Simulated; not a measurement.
# Valence spectra of CdSe from ultraviolet to X-rays

Cadmoselite (CdSe) (space group P6₃mc, No. 186), with a = 4.300 Å and c = 7.020 Å. Computed with PBEsol (a plane-wave cutoff of 420 eV and 6 × 6 × 4 k-points); the density of states was taken on 12 × 12 × 6 k-points. Each shell's density of states is weighted with its atomic cross section and its angular factor (linearly polarised light, analyser at 10°) and broadened (Gaussian of 0.1 eV, Lorentzian of 0.2 eV growing by 0.08 eV per eV of depth).

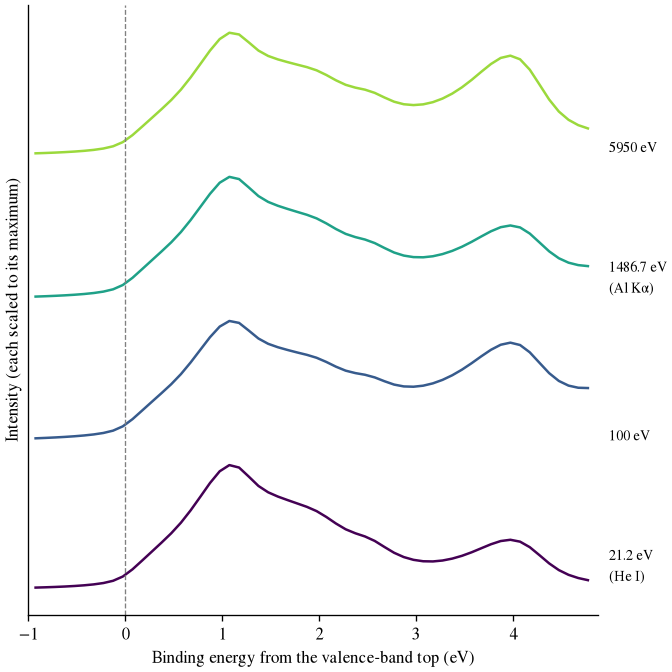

Shares of the plotted intensity:

| photon energy | Se 4p (%) | Cd 4d (%) | Cd 5s (%) | Se 4s (%) |
| --- | --- | --- | --- | --- |
| 21.2 eV (He I) | 98 | 2 | 0 | 0 |
| 100 eV | 46 | 39 | 9 | 5 |
| 1486.7 eV (Al Kα) | 66 | 26 | 5 | 3 |
| 5950 eV | 65 | 12 | 15 | 7 |

The strongest peak in the plot stays near 1.1 eV at every photon energy. Cd 5s gives 0 % of the plotted intensity at 21.2 eV and 15 % at 5950 eV. Other strong lines lie outside the plot: Cd 4d at 7.6 eV and Se 4s at 12.3 eV (with 100, 1486.7 and 5950 eV photons). Measured levels of such inner shells lie deeper. Spin–orbit coupling, left out here, splits the Cd 4d line. With the lifetime broadening chosen here, their tails reach into the plot and count in the shares.

Measured spectra hold satellites and a background too, and their peaks are shifted by self-energy effects.

Cost of the run (SCF, bands and DOS, PBEsol, CdSe, 4 atoms, k-mesh 6×6×4, cutoff 420 eV, dense mesh 12×12×6): 37 s of wall time on 4 threads of Arm Neoverse N1, shared host.
